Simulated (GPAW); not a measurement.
# A GW chain in GPAW: TePb (Fm-3m)

Wanted: ground state, empty states, screening and self-energy for TePb (Fm-3m).

Calculated with GPAW 26.7.0; PBE and many-body steps on it, plane waves.

**What was measured.**

- Gap 0.19 eV: electronic band gap at 4 K; 4 K; bulk crystal (quoted in “Lattice Properties of PbX (X = S, Se, Te): Experimental Studies and ab initio Calculations Including Spin-Orbit Effects”, 2008, arxiv:0808.3152).

- Gap 0.37 eV: thermally activated gap from Seebeck maximum; Seebeck coefficient maximum; bulk crystal (Bridgman-grown p-type crystal, maximum near 450-500 K) (“Site-Specific Contributions to the Band Inversion in a Topological Crystalline Insulator”, 2015, arxiv:1506.06328).

- Gap 0.32 eV: direct gap at L; earlier experiment (Expt. column of Table 1); 300 K; bulk crystal (literature value) (quoted in “Electronic band structure of epitaxial PbTe (111) thin films observed by angle-resolved photoemission spectroscopy”, 2017, arxiv:1704.07516).

## (1) The starting structure

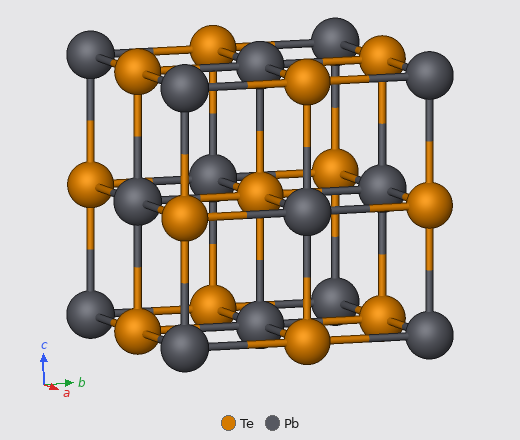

The starting structure, seen slightly off an axis (tellurium orange, lead dark grey). This picture shows the conventional cell, with its axes. Some periodic images of atoms are drawn too.

The cell and positions come from the Crystallography Open Database and are kept as given unless a step says otherwise. Spin-orbit coupling is left out unless a step names it.

## (2) Ground state

This step: GPAW 26.7.0; DFT, PBE, plane waves, PAW.

The ground-state density comes first.

Input file run.py:

```python
import json
import numpy as np
from gpaw.mpi import world
from ase import Atoms
from gpaw import GPAW, PW, FermiDirac

atoms = Atoms(['Te', 'Pb'],
    cell=[[0.0000000000, 3.2310000000, 3.2310000000],
      [3.2310000000, 0.0000000000, 3.2310000000],
      [3.2310000000, 3.2310000000, 0.0000000000]],
    scaled_positions=[[0.5000000000, 0.5000000000, 0.5000000000],
      [0.0000000000, 0.0000000000, 0.0000000000]],
    pbc=(True, True, True))
calc = GPAW(mode=PW(450),
    xc='PBE',
    kpts={'size': (6, 6, 6), 'gamma': True},
    occupations=FermiDirac(0.001),
    nbands=-7,
    convergence={'density': 1e-6, 'bands': -3},
    maxiter=100,
    txt='gs.txt')
atoms.calc = calc
res = {'energy': atoms.get_potential_energy()}
kpts = calc.get_ibz_k_points()
res['kpts'] = kpts
res['eigenvalues'] = [calc.get_eigenvalues(kpt=k) for k in range(len(kpts))]
res['n_electrons'] = calc.get_number_of_electrons()
calc.write('gs.gpw')

if world.rank == 0:
    with open('result.json', 'w') as f:
        json.dump(res, f, default=lambda x: x.tolist())
```

Started as:

```console
$ mpirun -n 4 gpaw python run.py
```

Numbers of over 12 decimals in the logs are rounded to 6 here.

The log of the run:

```text
__  _  _
 | _ |_)|_||  |
 |__||  | ||/\| - 26.7.0

Input parameters:
  mode=PW(ecut=450.000000),
  convergence={'density': 1e-06, 'bands': -3},
  kpts=MonkhorstPack(size=(6, 6, 6), gamma=True),
  maxiter=100,
  nbands=-7,
  occupations=Occupations(name='fermi-dirac', width=0.001, fixmagmom=False),
  xc=XC(name='PBE')
  [... matrices ...]
Diagonalizing LCAO Hamiltonian
Converting LCAO to pw mode

                 Te

       Pb

Atoms  # Å, Bohr magnetons
|   | symbol |        x |        y |        z |    initial magnetic moments |
| 0 |     Te | 3.231000 | 3.231000 | 3.231000 | ( 0.0000,  0.0000,  0.0000) |
| 1 |     Pb | 0.000000 | 0.000000 | 0.000000 | ( 0.0000,  0.0000,  0.0000) |

Unit cell  # Å
| periodic |        x |        y |        z |  lengths |    angles |
|      yes | 0.000000 | 3.231000 | 3.231000 | 4.569324 | 60.000000 |
|      yes | 3.231000 | 0.000000 | 3.231000 | 4.569324 | 60.000000 |
|      yes | 3.231000 | 3.231000 | 0.000000 | 4.569324 | 60.000000 |

Number of symmetries: 48
Symmetry operations  # r_c * U_cc + t_c -> r_c
|    | kind |            matrix            |
|  0 |  σ   |  1, 0, 0,  1, 0,-1,  1,-1, 0 |
|  1 |  C2  |  1, 0, 0,  1,-1, 0,  1, 0,-1 |
|  2 |  E   |  1, 0, 0,  0, 1, 0,  0, 0, 1 |
|  3 |  σ   |  1, 0, 0,  0, 0, 1,  0, 1, 0 |
|  4 |  C4  |  1, 0,-1,  1, 0, 0,  1,-1, 0 |
|  5 |  S6  |  1, 0,-1,  1,-1, 0,  1, 0, 0 |
|  6 |  σ   |  1, 0,-1,  0, 1,-1,  0, 0,-1 |
|  7 |  C3  |  1, 0,-1,  0, 0,-1,  0, 1,-1 |
|  8 |  S6  |  1,-1, 0,  1, 0, 0,  1, 0,-1 |
|  9 |  C4  |  1,-1, 0,  1, 0,-1,  1, 0, 0 |
| 10 |  C3  |  1,-1, 0,  0,-1, 1,  0,-1, 0 |
| 11 |  σ   |  1,-1, 0,  0,-1, 0,  0,-1, 1 |
| 12 |  σ   |  0, 1, 0,  1, 0, 0,  0, 0, 1 |
| 13 |  C4  |  0, 1, 0,  0, 1,-1, -1, 1, 0 |
| 14 |  C3  |  0, 1, 0,  0, 0, 1,  1, 0, 0 |
| 15 |  S6  |  0, 1, 0, -1, 1, 0,  0, 1,-1 |
| 16 |  C2  |  0, 1,-1,  1, 0,-1,  0, 0,-1 |
| 17 |  σ   |  0, 1,-1,  0, 1, 0, -1, 1, 0 |
| 18 |  S4  |  0, 1,-1,  0, 0,-1,  1, 0,-1 |
| 19 |  C4  |  0, 1,-1, -1, 1, 0,  0, 1, 0 |
| 20 |  C3  |  0, 0, 1,  1, 0, 0,  0, 1, 0 |
| 21 |  σ   |  0, 0, 1,  0, 1, 0,  1, 0, 0 |
| 22 |  S6  |  0, 0, 1,  0,-1, 1, -1, 0, 1 |
| 23 |  C4  |  0, 0, 1, -1, 0, 1,  0,-1, 1 |
| 24 |  S4  |  0, 0,-1,  1, 0,-1,  0, 1,-1 |
| 25 |  C3  |  0, 0,-1,  0, 1,-1,  1, 0,-1 |
| 26 |  C2  |  0, 0,-1,  0,-1, 0, -1, 0, 0 |
| 27 |  S6  |  0, 0,-1, -1, 0, 0,  0,-1, 0 |
| 28 |  S4  |  0,-1, 1,  1,-1, 0,  0,-1, 0 |
| 29 |  C4  |  0,-1, 1,  0, 0, 1, -1, 0, 1 |
| 30 |  C2  |  0,-1, 1,  0,-1, 0,  1,-1, 0 |
| 31 |  σ   |  0,-1, 1, -1, 0, 1,  0, 0, 1 |
| 32 |  C3  |  0,-1, 0,  1,-1, 0,  0,-1, 1 |
| 33 |  S6  |  0,-1, 0,  0, 0,-1, -1, 0, 0 |
| 34 |  S4  |  0,-1, 0,  0,-1, 1,  1,-1, 0 |
| 35 |  C2  |  0,-1, 0, -1, 0, 0,  0, 0,-1 |
| 36 |  C2  | -1, 1, 0,  0, 1, 0,  0, 1,-1 |
| 37 |  S6  | -1, 1, 0,  0, 1,-1,  0, 1, 0 |
| 38 |  S4  | -1, 1, 0, -1, 0, 1, -1, 0, 0 |
| 39 |  C3  | -1, 1, 0, -1, 0, 0, -1, 0, 1 |
| 40 |  S6  | -1, 0, 1,  0, 0, 1,  0,-1, 1 |
| 41 |  C2  | -1, 0, 1,  0,-1, 1,  0, 0, 1 |
| 42 |  C3  | -1, 0, 1, -1, 1, 0, -1, 0, 0 |
| 43 |  S4  | -1, 0, 1, -1, 0, 0, -1, 1, 0 |
| 44 |  C2  | -1, 0, 0,  0, 0,-1,  0,-1, 0 |
| 45 |  i   | -1, 0, 0,  0,-1, 0,  0, 0,-1 |
| 46 |  σ   | -1, 0, 0, -1, 1, 0, -1, 0, 1 |
| 47 |  C2  | -1, 0, 0, -1, 0, 1, -1, 1, 0 |

BZ-sampling:
  Number of BZ points: 216
  Number of IBZ points: 16

  Monkhorst-Pack size: [6, 6, 6]
  Monkhorst-Pack shift: [0.083333, 0.083333, 0.083333]

K-points  # in reciprocal-cell coordinates
|     |                                coordinates |     weight |
|   0 | (  0.00000000,   0.00000000,   0.00000000) | 0.00462963 |
|   1 | (  0.16666667,   0.16666667,   0.00000000) | 0.02777778 |
|   2 | (  0.16666667,   0.16666667,   0.16666667) | 0.03703704 |
|   3 | (  0.33333333,   0.16666667,   0.16666667) | 0.05555556 |
|   4 | (  0.33333333,   0.33333333,  -0.33333333) | 0.05555556 |
|   5 | (  0.33333333,   0.33333333,   0.00000000) | 0.02777778 |
|   6 | (  0.33333333,   0.33333333,   0.16666667) | 0.11111111 |
|   7 | (  0.33333333,   0.33333333,   0.33333333) | 0.03703704 |
|   8 | (  0.50000000,   0.33333333,  -0.33333333) | 0.11111111 |
|   9 | (  0.50000000,   0.33333333,  -0.16666667) | 0.05555556 |
| ... |                                            |            |
|  15 | (  0.50000000,   0.50000000,   0.50000000) | 0.01851852 |

Plane wave coefficients: 1484
Cutoff: 450.000000 eV

Spin-components: 1 (collinear spins)
Bands:           17
Projectors:      11
Spin-degeneracy: 2
Datatype:        complex128

  Storage: CPU
  Wave functions: 6_349_568 bytes (1_587_392 per core)
  Projectors: 8_217_088 bytes (2_054_272 per core)
  [... matrices ...]
Parallelization:
  kpt:    4
  domain: 1
  band:   1

Density:
  Valence electrons: 20.0
  Components: 1
  Grid points: [24 24 24]
  Charge: 0.0  # |e|

Potential:
  Grid points: [24 24 24]

species:
  Te:
    name:    Tellurium
    Z:       52.0
    valence: 6
    core:    46
    charge:  0.0  # [|e|]
    compensation charges:
      type: gauss
      rc: 0.36  # [Å]
      lmax: 2
    cutoffs:
      filter: 2.09  # [Å]
      core: 3.17  # [Å]
    projectors
    | kind |    occ | energy [eV] | rcut [Å] |
    |   5s |  2.000 |     -15.089 |    1.180 |
    |   5p |  4.000 |      -5.955 |    1.196 |
    |    s |        |      12.123 |    1.180 |
    |    p |        |      21.256 |    1.196 |
    |    d |        |       0.000 |    1.238 |

    Using partial waves for Te as LCAO basis

  Pb:
    name:    Lead
    Z:       82.0
    valence: 14
    core:    68
    charge:  0.0  # [|e|]
    compensation charges:
      type: gauss
      rc: 0.38  # [Å]
      lmax: 2
    cutoffs:
      filter: 2.36  # [Å]
      core: 2.43  # [Å]
    projectors
    | kind |    occ | energy [eV] | rcut [Å] |
    |   6s |  2.000 |     -11.969 |    1.259 |
    |   6p |  2.000 |      -3.506 |    1.275 |
    |   5d | 10.000 |     -21.211 |    1.217 |
    |    s |        |      15.243 |    1.259 |
    |    p |        |      23.705 |    1.275 |
    |    d |        |       6.001 |    1.217 |

    Using partial waves for Pb as LCAO basis

Reference energy: -752065.146798  # eV

eigensolver:
  PPCG
  Converge bands: -3
  niter=2

density mixing:
  MSR1-Mixer
  Pratt-step length: 0.05
  Maximum mixing coefficient: 0.75
  Old densities: 10
  SVD Regularization: 0.005
  Good broyden scale: 1.0
  Trust region scale: 1.0
  Backstep threshold: 4.0
  History deletion threshold: 6.0
  Fourier metric: weight=20.0, sigma=0.015

occupation numbers:
  Fermi-Dirac:
    width: 0.0010  # eV

poisson solver:
  ecut: 3600.000000  # eV

xc functional:
  name: PBE with 2 nearest neighbor stencil

Initialization done in: 1.418 s

convergence criteria:
- Maximum integral of absolute [dens]ity change: 1e-06 electrons / valence electron
- Maximum [total energy] change in last 3 cyles: 0.0005 eV / valence electron
- Maximum integral of absolute [eigenst]ate change: 4e-08 eV^2 / valence electron
maximum number of iterations: 100

SCF iterations
|iter     |     time |      energy | eigst |  dens |
|iter:   1|  |   -7.880031 | +1.81 |       |
|iter:   2|  |   -7.859226 | +0.24 | -1.35 |
|iter:   3|  |   -7.771543 | -1.37 | -1.40 |
|iter:   4|  |   -7.773502 | -3.35 | -1.99 |
|iter:   5|  |   -7.774020c| -4.03 | -2.40 |
|iter:   6|  |   -7.774031c| -5.67 | -3.30 |
|iter:   7|  |   -7.774032c| -6.73 | -3.88 |
|iter:   8|  |   -7.774032c| -7.64c| -4.58 |
|iter:   9|  |   -7.774032c| -7.85c| -5.46 |
|iter:  10|  |   -7.774032c| -8.79c| -6.03c|

Converged in 10 steps
SCF loop duration: 1.015 s (0.102 s/step)
Energy contributions relative to reference atoms: (reference = -752065.146798)
  [... matrices ...]
Energy contributions:
  Kinetic:          20.257693
  Coulomb:         -20.535368
  Zero:              0.169869
  External:          0.000000
  Xc:               -7.666225
  Entropy:          -0.000000
  Spinorbit:         0.000000
  ----------------------------
  Free energy:      -7.774032
  Extrapolated:     -7.774032

dipole moment: (-27.311430, -27.311430, -27.311430)  # |e|*Ang

Fermi level: 6.220
Eigenvalues  # (at kpt = [0.000, 0.000, 0.000])
| band index |      eig [eV] | occ [0-2] |
|          0 |       -11.049 |     2.000 |
|        ... |               |           |
|          2 |       -11.036 |     2.000 |
|          3 |       -11.036 |     2.000 |
|          4 |       -11.036 |     2.000 |
|          5 |        -6.328 |     2.000 |
|          6 |         0.141 |     2.000 |
|          7 |         4.304 |     2.000 |
|          8 |         4.304 |     2.000 |
|          9 |         4.304 |     2.000 |
|         10 |         9.720 |     0.000 |
|         11 |         9.720 |     0.000 |
|         12 |         9.720 |     0.000 |
|         13 |        11.489 |     0.000 |
|         14 |        11.489 |     0.000 |
|         15 |        11.489 |     0.000 |
|         16 |        13.078 |     0.000 |

Gap: 0.693 eV
Transition (v -> c):
  (s=0, k=15, n=9, [0.50, 0.50, 0.50]) -> (s=0, k=15, n=10, [0.50, 0.50, 0.50])
No difference between direct/indirect transitions
# Writing to gs.gpw (mode='')
  [... matrices ...]
```

It took 3.8 s on 4 MPI ranks of AMD EPYC 9R45, shared host; peak memory 0.61 GiB.

This step gave:

```
total energy               : -7.774 eV
gap                        : 0.6927 eV
k of the valence top       : 0.5, 0.5, 0.5
k of the conduction bottom : 0.5, 0.5, 0.5
least direct gap           : 0.6927 eV
```

The gap is direct, at (0.500, 0.500, 0.500).

## (3) Bands along the symmetry lines

Levels along a band path, at the cheap level, show where the edges lie and whether the meshes to come will hold them.

Input file run.py:

```python
import json
import numpy as np
from gpaw.mpi import world
from gpaw import GPAW

path = [[0.000000, 0.000000, 0.000000],
    [0.062500, 0.000000, 0.062500],
    [0.125000, 0.000000, 0.125000],
    [0.187500, 0.000000, 0.187500],
    [0.250000, 0.000000, 0.250000],
    [0.312500, 0.000000, 0.312500],
    [0.375000, 0.000000, 0.375000],
    [0.437500, 0.000000, 0.437500],
    [0.500000, 0.000000, 0.500000],
    [0.515625, 0.031250, 0.515625],
    [0.531250, 0.062500, 0.531250],
    [0.546875, 0.093750, 0.546875],
    [0.562500, 0.125000, 0.562500],
    [0.578125, 0.156250, 0.578125],
    [0.593750, 0.187500, 0.593750],
    [0.609375, 0.218750, 0.609375],
    [0.625000, 0.250000, 0.625000],
    [0.375000, 0.375000, 0.750000],
    [0.328125, 0.328125, 0.656250],
    [0.281250, 0.281250, 0.562500],
    [0.234375, 0.234375, 0.468750],
    [0.187500, 0.187500, 0.375000],
    [0.140625, 0.140625, 0.281250],
    [0.093750, 0.093750, 0.187500],
    [0.046875, 0.046875, 0.093750],
    [0.000000, 0.000000, 0.000000],
    [0.062500, 0.062500, 0.062500],
    [0.125000, 0.125000, 0.125000],
    [0.187500, 0.187500, 0.187500],
    [0.250000, 0.250000, 0.250000],
    [0.312500, 0.312500, 0.312500],
    [0.375000, 0.375000, 0.375000],
    [0.437500, 0.437500, 0.437500],
    [0.500000, 0.500000, 0.500000],
    [0.500000, 0.468750, 0.531250],
    [0.500000, 0.437500, 0.562500],
    [0.500000, 0.406250, 0.593750],
    [0.500000, 0.375000, 0.625000],
    [0.500000, 0.343750, 0.656250],
    [0.500000, 0.312500, 0.687500],
    [0.500000, 0.281250, 0.718750],
    [0.500000, 0.250000, 0.750000],
    [0.500000, 0.218750, 0.718750],
    [0.500000, 0.187500, 0.687500],
    [0.500000, 0.156250, 0.656250],
    [0.500000, 0.125000, 0.625000],
    [0.500000, 0.093750, 0.593750],
    [0.500000, 0.062500, 0.562500],
    [0.500000, 0.031250, 0.531250],
    [0.500000, 0.000000, 0.500000]]
calc = GPAW('gs.gpw').fixed_density(kpts=path,
    symmetry='off',
    nbands=20,
    convergence={'bands': 16},
    txt='bands.txt')
res = {}
kpts = calc.get_ibz_k_points()
res['kpts'] = kpts
res['eigenvalues'] = [calc.get_eigenvalues(kpt=k) for k in range(len(kpts))]
res['n_electrons'] = calc.get_number_of_electrons()

if world.rank == 0:
    with open('result.json', 'w') as f:
        json.dump(res, f, default=lambda x: x.tolist())
```

Started as:

```console
$ mpirun -n 4 gpaw python run.py
```

The log of the run:

```text
Diagonalizing LCAO Hamiltonian
Converting LCAO to pw mode
convergence criteria:
- Maximum integral of absolute [eigenst]ate change: 4e-08 eV^2 / valence electron
maximum number of iterations: 100

SCF iterations
|iter     |     time |      energy | eigst |  dens |
|iter:   1|  |             | +2.27 |       |
|iter:   2|  |             | +0.90 |       |
|iter:   3|  |             | -0.05 |       |
[...]
|iter:  10|  |             | -6.46 |       |
|iter:  11|  |             | -7.31 |       |
|iter:  12|  |             | -8.02c|       |
SCF steps: 12
  __  _  _
 | _ |_)|_||  |
 |__||  | ||/\| - 26.7.0

Input parameters:
  mode=PW(ecut=450.000000),
  convergence={'bands': 16},
  gpts=array([24, 24, 24]),
  kpts=KPoints(kpts=array([[0.      , 0.      , 0.      ],
         [0.0625  , 0.      , 0.0625  ],
         [0.125   , 0.      , 0.125   ],
         [0.1875  , 0.      , 0.1875  ],
[...]
[0.515625, 0.03125 , 0.515625],
[...]
[0.546875, 0.09375 , 0.546875],
[...]
[0.578125, 0.15625 , 0.578125],
[...]
[0.609375, 0.21875 , 0.609375],
[...]
[0.328125, 0.328125, 0.65625 ],
[...]
[0.234375, 0.234375, 0.46875 ],
[...]
[0.140625, 0.140625, 0.28125 ],
[...]
[0.046875, 0.046875, 0.09375 ],
[...]
[0.5     , 0.0625  , 0.5625  ],
         [0.5     , 0.03125 , 0.53125 ],
         [0.5     , 0.      , 0.5     ]])),
  maxiter=100,
  nbands=20,
  occupations=Occupations(name='fermi-dirac', width=0.001, fixmagmom=False),
  parallel={},
  symmetry=Symmetry(point_group=False, time_reversal=False),
  xc=XC(name='PBE')
  [... matrices ...]
timing:  # [seconds]
  Total: 0.021  # ━━━━━━━━━━━━━━━━━━━━━━━━━━━━━━━━━━━━━━━━━━━━━━━━━━━━━━━━━━━
```

It took 5.2 s on 4 MPI ranks; peak memory 0.72 GiB.

Numbers from this step:

```yaml
gap: 0.6927 eV
k_of_the_valence_top: 0.5, 0.5, 0.5
k_of_the_conduction_bottom: 0.5, 0.5, 0.5
least_direct_gap: 0.6927 eV
```

The gap is 0.693 eV, as in the run before at this level.

Electronic bands along the path, in eV, zero at the top of the highest filled band:

```tsv
point	band 7	band 8	band 9	band 10	band 11	band 12	band 13	band 14
Γ	-5.56	-1.39	-1.39	-1.39	4.02	4.02	4.02	5.79
X	-7.25	-4.54	-2.84	-2.84	3.27	5.42	5.42	6.66
U	-7.93	-4.16	-2.34	-2.11	3.54	3.73	5.10	5.90
jump to K	-7.93	-4.16	-2.34	-2.11	3.54	3.73	5.10	5.90
Γ	-5.56	-1.39	-1.39	-1.39	4.02	4.02	4.02	5.79
L	-8.55	-0.93	-0.93	0.00	0.69	1.22	1.22	8.36
W	-7.94	-3.83	-3.83	-0.39	1.62	5.19	5.19	6.81
X	-7.25	-4.54	-2.84	-2.84	3.27	5.42	5.42	6.66
```

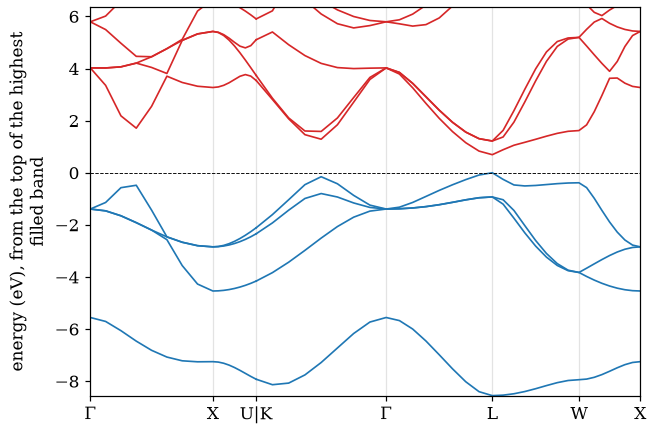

Electronic bands along the path; lines of filled and empty bands in two colours.

## (4) Empty states on the mesh, 4×4×4 mesh, 805 bands

The sums over transitions need many empty states on a uniform mesh; this step solves for them.

Input file run.py:

```python
import json
import numpy as np
from gpaw.mpi import world
from gpaw import GPAW

calc = GPAW('gs.gpw').fixed_density(kpts={'size': (4, 4, 4), 'gamma': True},
    parallel={'domain': 1, 'band': 1},
    txt='nscf.txt')
calc.diagonalize_full_hamiltonian(nbands=805)
calc.write('full.gpw', mode='all')
res = {}
kpts = calc.get_ibz_k_points()
res['kpts'] = kpts
res['eigenvalues'] = [calc.get_eigenvalues(kpt=k) for k in range(len(kpts))]
res['n_electrons'] = calc.get_number_of_electrons()

if world.rank == 0:
    with open('result.json', 'w') as f:
        json.dump(res, f, default=lambda x: x.tolist())
```

Started as:

```console
$ mpirun -n 4 gpaw python run.py
```

The log of the run:

```text
Diagonalizing LCAO Hamiltonian
Converting LCAO to pw mode
convergence criteria:
- Maximum integral of absolute [eigenst]ate change: 4e-08 eV^2 / valence electron
maximum number of iterations: 100

SCF iterations
|iter     |     time |      energy | eigst |  dens |
|iter:   1|  |             | +1.73 |       |
|iter:   2|  |             | +0.71 |       |
|iter:   3|  |             | -0.95 |       |
[...]
|iter:   7|  |             | -5.74 |       |
|iter:   8|  |             | -6.78 |       |
|iter:   9|  |             | -7.58c|       |
SCF steps: 9
  __  _  _
 | _ |_)|_||  |
 |__||  | ||/\| - 26.7.0

Input parameters:
  mode=PW(ecut=450.000000),
  convergence={'density': 1e-06, 'bands': -3},
  gpts=array([24, 24, 24]),
  kpts=MonkhorstPack(size=(4, 4, 4), gamma=True),
  maxiter=100,
  nbands=17,
  occupations=Occupations(name='fermi-dirac', width=0.001, fixmagmom=False),
  parallel={'domain': 1, 'band': 1},
  xc=XC(name='PBE')
Matrix size: 1475x1475
# Writing to full.gpw (mode='all')
  [... matrices ...]

timing:  # [seconds]
  Total: 3.470  # ━━━━━━━━━━━━━━━━━━━━━━━━━━━━━━━━━━━━━━━━━━━━━━━━━━━━━━━━━━━
```

It took 6.6 s on 4 MPI ranks; peak memory 1.5 GiB; 25 s of CPU time.

Numbers from this step:

```
gap                                                           : 0.6927 eV
k of the valence top                                          : 0.5, 0.5, 0.5
k of the conduction bottom                                    : 0.5, 0.5, 0.5
least direct gap                                              : 0.6927 eV
k points computed                                             : 8
lowest point of the top converged band, above the valence top : 285.6943 eV
```

On this mesh the gap is 0.693 eV.

(Continued in part 2 of 2.)

[Paths, hosts, dates, memory and timing lines, banners, echoed tables and standing remarks are left out of the program output.]

[Logs are printed without paths, hosts, clocks, repeated set-up lines and the standing remarks that a program may print on its own settings, such as how far it seeks lower states.]

[Runs of the session that timed out or met a known fault of the program may be left out.]

[Hosts, paths, dates, database ids (printed as entryN), source tags and the programs' standing remarks are cut or masked in the printed files.]
